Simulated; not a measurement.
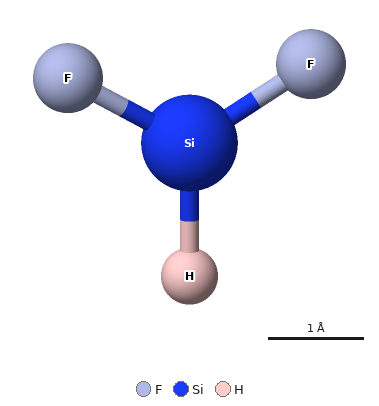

*The structure as given in the input (ball-and-stick view, seen at a tilt).*

**Single-point calculation of SiHF₂ (charge +1)**

System: SiHF₂, charge +1, SMILES F[SiH+]F.
Method: RKS wB97M-V/def2-TZVPP.

The geometry is a minimum found at another level. The geometry comes from this level: PBE0-D4/def2-TZVP.

Input:
```yaml
crystal:
  periodic: [false, false, false]
  atoms:
    - {symbol: F, position_ang: [1.256046, 0.285177, -0.788981]}
    - {symbol: Si, position_ang: [-0.003041, -0.025606, 0.014300]}
    - {symbol: F, position_ang: [-1.098980, 1.034886, 0.052003]}
    - {symbol: H, position_ang: [-0.154014, -1.294467, 0.722679]}
basis:
  gaussian: {orbitals: def2-TZVPP}
total_charge: 1
hamiltonian: {xc: {name: wB97M-V}}
```

Run on 2 threads of Arm Neoverse V1, 23 GiB of memory available, shared host.

Command:
```bash
dft run in.yaml --threads 2 --pin off --events-out ev --progress --plain --max-ram 4352MiB
```

The program's output:
```
Functional definition: wB97M-V
  name "wB97M-V"
  cite "Mardirossian & Head-Gordon, J. Chem. Phys. 144, 214110 (2016) doi:10.1063/1.4952647"
  cite "Becke, J. Chem. Phys. 107, 8554 (1997) doi:10.1063/1.475007"
  cite "Vydrov & Van Voorhis, J. Chem. Phys. 133, 244103 (2010) doi:10.1063/1.3521275"
  # Of w^i u^j: cxij and so on, Table III.
  parameter omega = 0.3/bohr
  parameter cx = 0.15
  parameter cx01 = 1.007
  parameter cx10 = 0.259
  parameter css00 = 0.443
  parameter css04 = -1.437
  parameter css10 = -4.535
  parameter css20 = -3.390
  parameter css43 = 4.278
  parameter cos00 = 1.000
  parameter cos10 = 1.358
  parameter cos20 = 2.924
  parameter cos21 = -8.812
  parameter cos60 = -1.390
  parameter cos61 = 9.142
  parameter b = 6.0
  parameter c = 0.01
  gx(w, u) = 1 - cx + cx01*u + cx10*w
  gss(w, u) = css00 + css04*u^4 + css10*w + css20*w^2 + css43*w^4*u^3
  gos(w, u) = cos00 + cos10*w + (cos20 + cos21*u)*w^2 + (cos60 + cos61*u)*w^6
  exchange = spin_sum(e_x_unif_sr(omega)*gx(b97_w, b97_u_x)) + cx*exact_x_sr(omega) + exact_x_lr(omega)
  correlation = spin_sum(e_c_pw_mod_same_spin*gss(b97_w, b97_u_same))
      + integral(e_c_pw_mod_opposite_spin*gos(b97_w_opposite, b97_u_opposite)) + vv10(b, c)
662 factors; their error is unknown
127 factors; integrals over basis functions are off by at most 1.4e-5 eV
mean field evaluation 1: about -13311.5522 eV, gradient 8.8e1 eV
mean field evaluation 2: about -13304.9033 eV, gradient 1.1e2 eV
mean field evaluation 4: about -13322.1265 eV, gradient 9.2e-1 eV
mean field evaluation 8: about -13322.1458 eV, gradient 1.2e-1 eV
mean field evaluation 16: about -13322.1458 eV, gradient 9.8e-6 eV
mean field -13322.14582934 eV, -489.5798291536 hartree, gradient 8.7e-6 eV, S^2 0.000000; 0 other end points of the search recorded, 0 dependent functions left out
reference -13322.14586083 eV, -489.5798303107 hartree; 16, 16 occupied and 102, 102 virtual orbitals, 662 factors
Total energy: -13322.14586083 eV, -489.5798303107 hartree
```

Summary:

| quantity | value |
| --- | --- |
| outcome | converged |
| total energy | −13322.1459 eV |
| SCF solution under orbital rotations | stable |
| wall time | 3.3 s (CPU time 6.2 s) |
| peak memory | 0.21 GiB |
